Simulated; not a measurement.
## Run report: Ta₁₆HF, geometry relaxation (part 1 of 3)

- system: Ta₁₆HF (slab, 18 atoms in the cell)
- method: DFT PBE+D3(BJ), scalar-relativistic, plane waves, PAW, no spin polarisation

The structure derives from an entry of the Crystallography Open Database. The input holds or restrains some coordinates. Forces given for the steps count only the free coordinates. It belongs to a series of runs on one base structure; here: HF at a hollow Ta-Ta-Ta site, atoms relaxed.

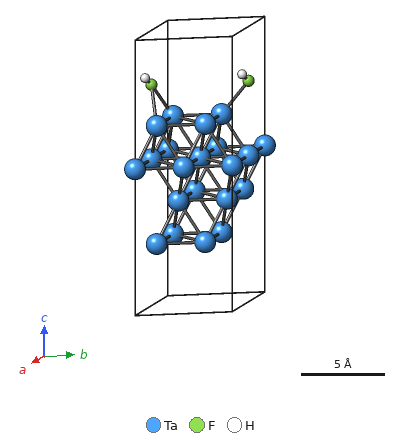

**Figure 1.** The input geometry (ball-and-stick view of the cell of the calculation, with the vacuum cut short, seen slightly off an axis). An atom can appear more than once, as a periodic image.

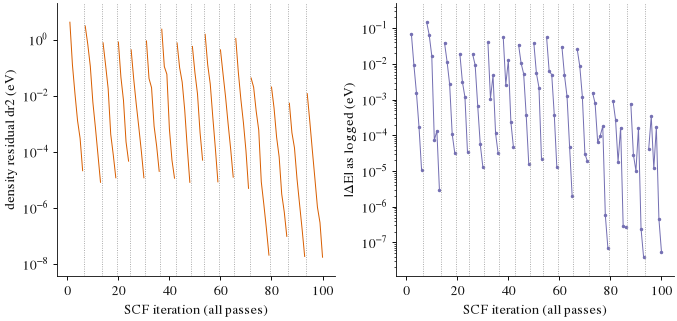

**Figure 2.** Convergence of the self-consistent field: density residual dr2 and size of the energy change against the SCF iteration. The dotted lines part the SCF passes of the relaxation: geometry steps, rejected trials and re-solves on a re-selected basis. The 16 passes take 5 to 8 iterations each, 100 in all.

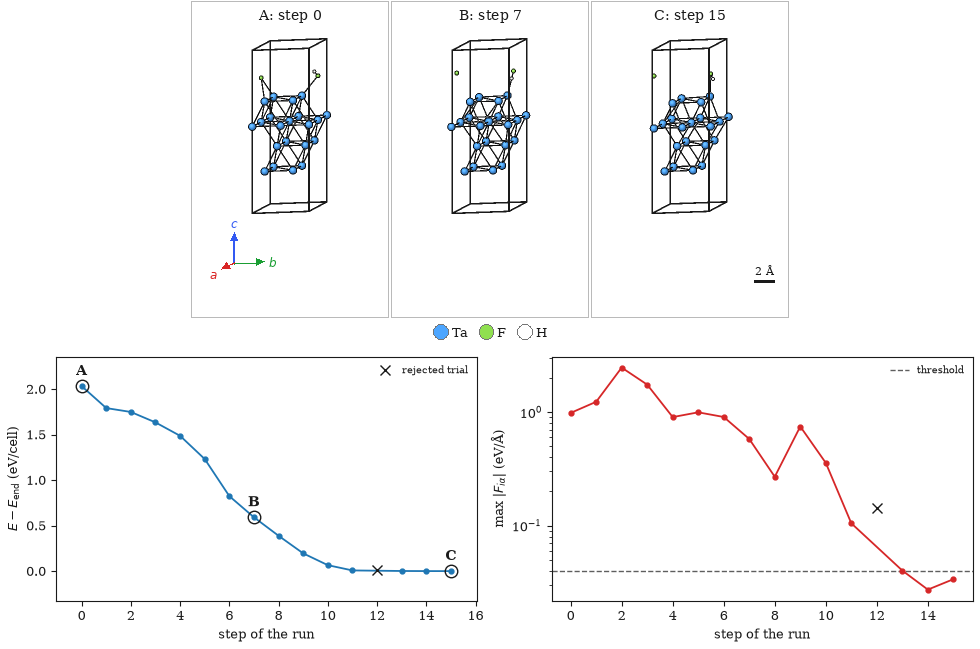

**Figure 3.** Frames of the restrained relaxation (ball-and-stick view of the cell of the calculation, with the vacuum cut short, seen slightly off an axis) above the curves, on which the letters mark them (the first geometry is step 0 here and step 1 in the log).

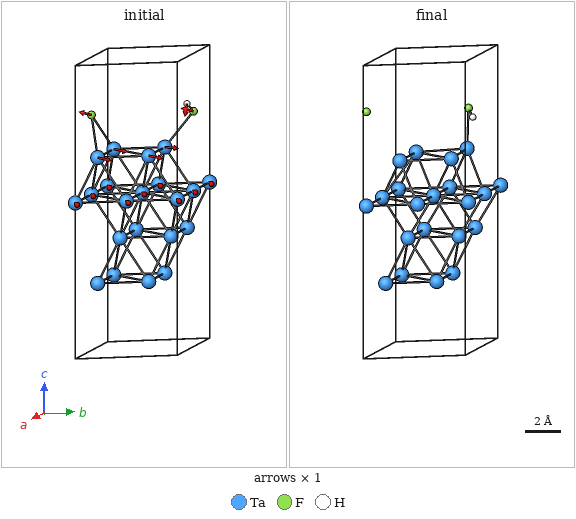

**Figure 4.** Before (left) and after (right) the restrained relaxation, at one scale (ball-and-stick view of the cell of the calculation, with the vacuum cut short, seen slightly off an axis). The red arrows give the displacements, at true length. The largest move is that of Ta16, 0.87 Å. By element the largest moves are Ta 0.87 Å, H 0.80 Å, F 0.78 Å. The cell doesn't change. Distances before and after: Ta13–F17 2.779 → 3.941 Å, Ta15–F17 2.779 → 3.654 Å, Ta12–Ta14 2.984 → 3.551 Å, Ta10–Ta16 2.984 → 3.492 Å. Among the angles that change: Ta14–F17–H18 111.3° → 78.1°. The energy falls by 2.032 eV per cell of the calculation in 15 geometry steps. Largest force component: 0.99 eV/Å at the start, 0.034 eV/Å at the end. The line search rejected the trial step at point 12 (counted from 0) and went back. (Atoms are counted from 1 in the order of the input.)

The input that produced these results follows, with the program's output.

Input file:
```yaml
crystal:
  lattice:
    - [5.96798124, 0.0, 0.0]
    - [-2.98399062, 5.16842336, 0.0]
    - [0.0, 0.0, 28.0392544623]
  atoms:
    - { symbol: Ta, position: [0.333333335, 0.166666665, 0.3209785771] }
    - { symbol: Ta, position: [0.333333335, 0.666666665, 0.3209785771] }
    - { symbol: Ta, position: [0.833333335, 0.166666665, 0.3209785771] }
    - { symbol: Ta, position: [0.833333335, 0.666666665, 0.3209785771] }
    - { symbol: Ta, position: [0.166666665, 0.333333335, 0.4078716918] }
    - { symbol: Ta, position: [0.166666665, 0.833333335, 0.4078716918] }
    - { symbol: Ta, position: [0.666666665, 0.333333335, 0.4078716918] }
    - { symbol: Ta, position: [0.666666665, 0.833333335, 0.4078716918] }
    - { symbol: Ta, position: [0.0, 0.0, 0.4947648065] }
    - { symbol: Ta, position: [0.0, 0.5, 0.4947648065] }
    - { symbol: Ta, position: [0.5, 0.0, 0.4947648065] }
    - { symbol: Ta, position: [0.5, 0.5, 0.4947648065] }
    - { symbol: Ta, position: [0.333333335, 0.166666665, 0.5816579212] }
    - { symbol: Ta, position: [0.333333335, 0.666666665, 0.5816579212] }
    - { symbol: Ta, position: [0.833333335, 0.166666665, 0.5816579212] }
    - { symbol: Ta, position: [0.833333335, 0.666666665, 0.5816579212] }
    - { symbol: F, position: [0.5000000017, 0.9999999983, 0.6594060654] }
    - { symbol: H, position: [0.6083793854, 0.9706221084, 0.6790214229] }
basis:
  ecutwfc: 600.0
  fft_grid_basis: typed
kpoints:
  mp_grid: { grid: [6, 6, 1] }
hamiltonian:
  xc: pbe
  dispersion: d3bj
  pseudopotentials: { kind: paw }
scf:
  occupations: { method: gaussian, width: 0.1 }
output:
  forces: true
  eigenvalues: true
efield:
  axis: 3
  dipole_correction: true
  ramp_width: 0.04
relax:
  adjacent_minimum: "off"
  f_tol: 0.04
  max_steps: 40
  constraints: [{ sites: [0, 1, 2, 3, 4, 5, 6, 7] }]
```

Command:
```bash
dft run input.yaml --threads 4 --pin off --max-ram 8847MiB --backend cpu --events-out ev --progress --plain --runs-dir out
```

Output:
```
Engine: dft, aarch64-unknown-linux-gnu
Pseudopotentials: kind: paw
Pseudopotential: Ta, paw, valence charge 13, recommended cutoff 420 eV (normal), Ta.paw
Pseudopotential: F, paw, valence charge 7, recommended cutoff 420 eV (normal), F.paw
Pseudopotential: H, paw, valence charge 1, recommended cutoff 420 eV (normal), H.paw
Functional definition: PBE
  parameter kappa = 0.804
  parameter beta = 0.06672455060314922
  exchange = pbe_x(kappa = kappa, mu = beta*pi^2/3)
  correlation = pbe_c(beta = beta)
Crystal: 18 atoms, lattice volume = 864.872 Å³
Basis set: ecut = 600 eV, 28835 PW (Γ), exchange–correlation on 96×96×450 points (8 copies of the dense FFT grid, shifted against one another)
Bands: 130, of which v1, the nominal top of the filled ones, is band 108 counted from 1 (107 counted from 0)
Symmetry: 1 space group operations
Space group: P1 (ITA 1), of the structure as read, at distance tolerance 9.5e-5 Å
k-points: 20 of 36 (time reversal used)
Non-local potential: Ta, projectors of the file, l = 0: 3, l = 1: 2, l = 2: 2, l = 3: 1
Non-local potential: F, projectors of the file, l = 0: 2, l = 1: 2, l = 2: 1
Non-local potential: H, projectors of the file, l = 0: 2, l = 1: 1
PAW form: soft (Blöchl's): semilocal exchange-correlation on the pseudo side does not see the compensation charge
PAW one-centre angular grid: Ta, 590 points (default); XC on 64 Gauss nodes
PAW one-centre angular grid: F, 110 points (default); XC on 64 Gauss nodes
PAW one-centre angular grid: H, 110 points (default); XC on 64 Gauss nodes
Initial density: superposition of atomic densities (neutral atoms: chi_scale 0, normalization atom), corrected by the library's trained network
Initial wavefunctions: pseudopotential atomic-orbital guess
Functional: x = pbe(κ = 0.804, μ = 0.2195149727645171), c = pbe(β = 0.06672455060314922)
SCF iter   1: F=—  HF=-159734.468812 eV  |F-HF|=—  |Δ(HF+E_count)|=         —  Δρ=4.64e-3  dr2=4.14e0  ethr=1.77e-3  p=0.223 e·Å  D=4.67e-2 V/Å  ΔV_dip=-1.31 eV  dr2_dipole=1.83e0  V_vac-E_F(+/−)=3.63/4.95 eV  ⟨swp⟩=8.6  Hψ=11281  notcnv=0
efield: sawtooth ramp at fractional position 0.9800 (placed from the atoms, in the widest stretch of the axis that holds none; the zero of the levels goes with the place), width 0.0400; the density the first Hamiltonian is built on has a dipole p = 0.223 e·Å; the dipole correction subtracts the counter field D = 4.67e-2 V/Å, which shifts the + side's vacuum level by -1.31 eV against the − side's; the planar-averaged density in the ramp window peaks in size at 5.3e-6 e/Å³
preconditioner: auto → LDOS  [metal: Δε(μ)=0.005 eV  Ē_g=3.748 eV  σ=0.100 eV  W_gap=0.03  n_scr=138 (ndim 8)  ℏωp=11.7 eV  f_vac=0.567  D(μ)=30.15/eV (n_scr^D=244)  β→1.0]
SCF iter   2: F=—  HF=-159734.398267 eV  |F-HF|=—  |Δ(HF+E_count)|=   7.05e-2  Δρ=2.11e-3  dr2=1.25e-1  ethr=1.77e-3  p=0.223 e·Å  D=4.66e-2 V/Å  ΔV_dip=-1.31 eV  dr2_dipole=3.58e-2  V_vac-E_F(+/−)=3.39/4.70 eV  ⟨swp⟩=1.1  Hψ=3004  notcnv=0  defer=26
SCF iter   3: F=—  HF=-159734.388989 eV  |F-HF|=—  |Δ(HF+E_count)|=   9.28e-3  Δρ=6.76e-4  dr2=1.15e-2  ethr=5.80e-5  p=0.225 e·Å  D=4.70e-2 V/Å  ΔV_dip=-1.32 eV  dr2_dipole=1.27e-3  V_vac-E_F(+/−)=3.38/4.70 eV  ⟨swp⟩=2.9  Hψ=5082  notcnv=0  defer=110
SCF iter   4: F=—  HF=-159734.387463 eV  |F-HF|=—  |Δ(HF+E_count)|=   1.53e-3  Δρ=2.37e-4  dr2=1.29e-3  ethr=5.30e-6  p=0.222 e·Å  D=4.66e-2 V/Å  ΔV_dip=-1.31 eV  dr2_dipole=4.14e-5  V_vac-E_F(+/−)=3.37/4.67 eV  ⟨swp⟩=2.1  Hψ=3932  notcnv=0  defer=106
SCF iter   5: F=—  HF=-159734.387633 eV  |F-HF|=—  |Δ(HF+E_count)|=   1.70e-4  Δρ=9.92e-5  dr2=3.01e-4  ethr=5.98e-7  p=0.220 e·Å  D=4.60e-2 V/Å  ΔV_dip=-1.29 eV  dr2_dipole=3.91e-5  V_vac-E_F(+/−)=3.36/4.65 eV  ⟨swp⟩=2.5  Hψ=3709  notcnv=0  defer=102
SCF iter   6: F=-159734.387627 eV  HF=-159734.387644 eV  |F-HF|=1.65e-5  |Δ(HF+E_count)|=   1.10e-5  Δρ=2.39e-5  dr2=2.11e-5  ethr=1.85e-8  p=0.219 e·Å  D=4.57e-2 V/Å  ΔV_dip=-1.28 eV  dr2_dipole=2.43e-6  V_vac-E_F(+/−)=3.36/4.64 eV  ⟨swp⟩=16.4  Hψ=14025  notcnv=0
SCF 1 converged in 6 iterations: F = -159734.387627 eV  dr2 = 2.11e-5
  greatest PAW one-centre occupation: 0.999 electrons in one spin orbital (limit 2), on the Ta atom at site 1 (counted from 0), in its partial waves of l = 0
relax step   1: F+E_penalty+E_count = -159734.38762729 eV  Δ(F+E_penalty+E_count) = +0.000e0 eV  max|allowed force component| = 9.866e-1 eV/Å  Δτ_max = 0.0000 Å  (6 SCF iters, dr2 threshold 4.00e-5 eV, accepted)
Initial density: handed on by an earlier stage of this run
Initial wavefunctions: those handed on with the density
iter 1 solved again at ethr=1.41e-3 eV; its pass at ethr=3.10e-3 eV (dr2=3.05e0 eV) is discarded
SCF iter   1: F=—  HF=-159734.856507 eV  |F-HF|=—  |Δ(HF+E_count)|=         —  Δρ=1.17e-2  dr2=3.05e0  ethr=1.41e-3  p=0.219 e·Å  D=4.57e-2 V/Å  ΔV_dip=-1.28 eV  dr2_dipole=1.17e-1  V_vac-E_F(+/−)=3.37/4.65 eV  ⟨swp⟩=1.1  Hψ=9388  notcnv=0  defer=136
efield: sawtooth ramp at fractional position 0.9800 (handed on by an earlier solve), width 0.0400; the density the first Hamiltonian is built on has a dipole p = 0.219 e·Å; the dipole correction subtracts the counter field D = 4.57e-2 V/Å, which shifts the + side's vacuum level by -1.28 eV against the − side's; the planar-averaged density in the ramp window peaks in size at 1.1e-7 e/Å³
preconditioner: auto → LDOS  [metal: Δε(μ)=0.018 eV  Ē_g=3.763 eV  σ=0.100 eV  W_gap=0.10  n_scr=138 (ndim 8)  ℏωp=11.7 eV  f_vac=0.567  D(μ)=30.48/eV (n_scr^D=256)  β→1.0]
SCF iter   2: F=—  HF=-159734.709926 eV  |F-HF|=—  |Δ(HF+E_count)|=   1.47e-1  Δρ=4.57e-3  dr2=6.88e-1  ethr=1.41e-3  p=0.159 e·Å  D=3.33e-2 V/Å  ΔV_dip=-0.93 eV  dr2_dipole=8.48e-2  V_vac-E_F(+/−)=3.70/4.63 eV  ⟨swp⟩=3.0  Hψ=3685  notcnv=0  defer=136
SCF iter   3: F=—  HF=-159734.645685 eV  |F-HF|=—  |Δ(HF+E_count)|=   6.42e-2  Δρ=1.90e-3  dr2=1.12e-1  ethr=3.18e-4  p=0.158 e·Å  D=3.31e-2 V/Å  ΔV_dip=-0.93 eV  dr2_dipole=5.15e-3  V_vac-E_F(+/−)=3.72/4.65 eV  ⟨swp⟩=2.8  Hψ=5236  notcnv=0  defer=181
SCF iter   4: F=—  HF=-159734.628836 eV  |F-HF|=—  |Δ(HF+E_count)|=   1.68e-2  Δρ=4.67e-4  dr2=5.87e-3  ethr=5.18e-5  p=0.160 e·Å  D=3.35e-2 V/Å  ΔV_dip=-0.94 eV  dr2_dipole=4.20e-4  V_vac-E_F(+/−)=3.71/4.65 eV  ⟨swp⟩=3.0  Hψ=4270  notcnv=0  defer=181
SCF iter   5: F=—  HF=-159734.628909 eV  |F-HF|=—  |Δ(HF+E_count)|=   7.29e-5  Δρ=1.76e-4  dr2=7.34e-4  ethr=2.72e-6  p=0.157 e·Å  D=3.29e-2 V/Å  ΔV_dip=-0.92 eV  dr2_dipole=3.19e-5  V_vac-E_F(+/−)=3.73/4.65 eV  ⟨swp⟩=2.0  Hψ=3298  notcnv=0  defer=181
SCF iter   6: F=—  HF=-159734.629044 eV  |F-HF|=—  |Δ(HF+E_count)|=   1.34e-4  Δρ=7.27e-5  dr2=7.82e-5  ethr=3.40e-7  p=0.156 e·Å  D=3.26e-2 V/Å  ΔV_dip=-0.91 eV  dr2_dipole=1.75e-6  V_vac-E_F(+/−)=3.74/4.65 eV  ⟨swp⟩=2.0  Hψ=3434  notcnv=0  defer=181
SCF iter   7: F=-159734.629040 eV  HF=-159734.629047 eV  |F-HF|=6.25e-6  |Δ(HF+E_count)|=   2.96e-6  Δρ=1.60e-5  dr2=8.14e-6  ethr=2.82e-8  p=0.155 e·Å  D=3.25e-2 V/Å  ΔV_dip=-0.91 eV  dr2_dipole=1.20e-6  V_vac-E_F(+/−)=3.74/4.65 eV  ⟨swp⟩=18.5  Hψ=13591  notcnv=0
SCF 2 converged in 7 iterations: F = -159734.629040 eV  dr2 = 8.14e-6
  greatest PAW one-centre occupation: 0.999 electrons in one spin orbital (limit 2), on the Ta atom at site 14 (counted from 0), in its partial waves of l = 0
relax step   2: F+E_penalty+E_count = -159734.62904037 eV  Δ(F+E_penalty+E_count) = -2.414e-1 eV  max|allowed force component| = 1.237e0 eV/Å  Δτ_max = 0.1938 Å  (7 SCF iters, dr2 threshold 6.08e-5 eV, accepted)
[... from here on the SCF iterations and repeated set-up lines of each step are left out, up to the last step ...]
SCF 3 converged in 6 iterations: F = -159734.671775 eV  dr2 = 1.18e-5
relax step   3: F+E_penalty+E_count = -159734.67177497 eV  Δ(F+E_penalty+E_count) = -4.273e-2 eV  max|allowed force component| = 2.478e0 eV/Å  Δτ_max = 0.1950 Å  (6 SCF iters, dr2 threshold 9.56e-5 eV, accepted)
SCF 4 converged in 5 iterations: F = -159734.786384 eV  dr2 = 4.62e-5
relax step   4: F+E_penalty+E_count = -159734.78638414 eV  Δ(F+E_penalty+E_count) = -1.146e-1 eV  max|allowed force component| = 1.753e0 eV/Å  Δτ_max = 0.1955 Å  (5 SCF iters, dr2 threshold 1.00e-4 eV, accepted)
SCF 5 converged in 6 iterations: F = -159734.933720 eV  dr2 = 1.18e-5
```

Time and hardware: the PBE+D3(BJ) relaxation behind this (18 atoms in its input) took 40 min of wall time on 4 threads of Arm Neoverse V1, with a peak memory of 5.2 GiB. The host was shared with other jobs. The program was a development build.
